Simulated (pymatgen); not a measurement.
# How thermal motion changes the powder pattern of LiVS₂

LiVS₂ in the trigonal space group R3̄m, with a = 3.505 Å and c = 17.945 Å (computed by DFT). The lines were computed for Cu Kα₁ radiation (1.5406 Å) by kinematic theory, once with the atoms at rest and then with B factors that average 2.00 Å², 3.99 Å² and 7.99 Å². Each pattern is scaled to its strongest line; the right panel compares each line with its height for atoms at rest, relative to the line at the lowest angle.

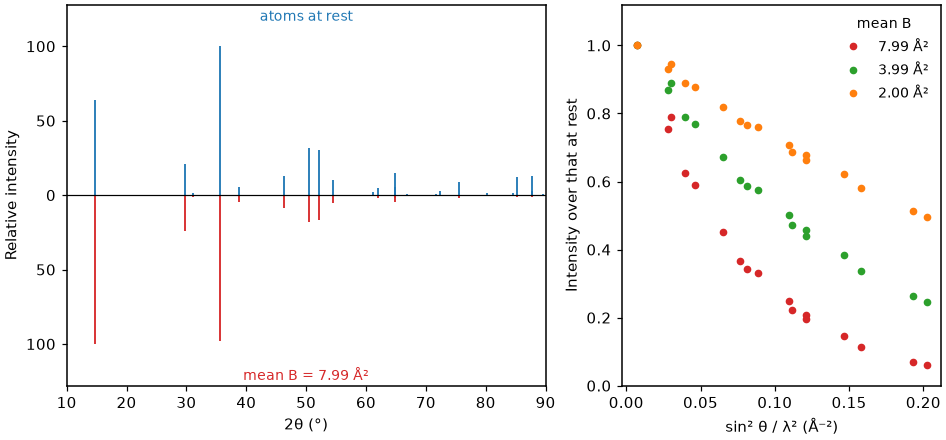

Thermal motion leaves every line where it is and weakens it by exp(−2B sin² θ/λ²), the more the higher the angle. (214) at 87.75°, the line at the highest angle that all runs share, keeps 6 % of its intensity when B averages 7.99 Å², measured against (003) at 14.80°. The formula with that mean B gives 4 %. Whether LiVS₂ takes this structure at room conditions isn't tested here.

What the underlying runs cost (pymatgen, X-ray powder pattern, LiVS2): 4 runs, 1.2 s each, on 1 thread of Arm Neoverse V2, shared host.
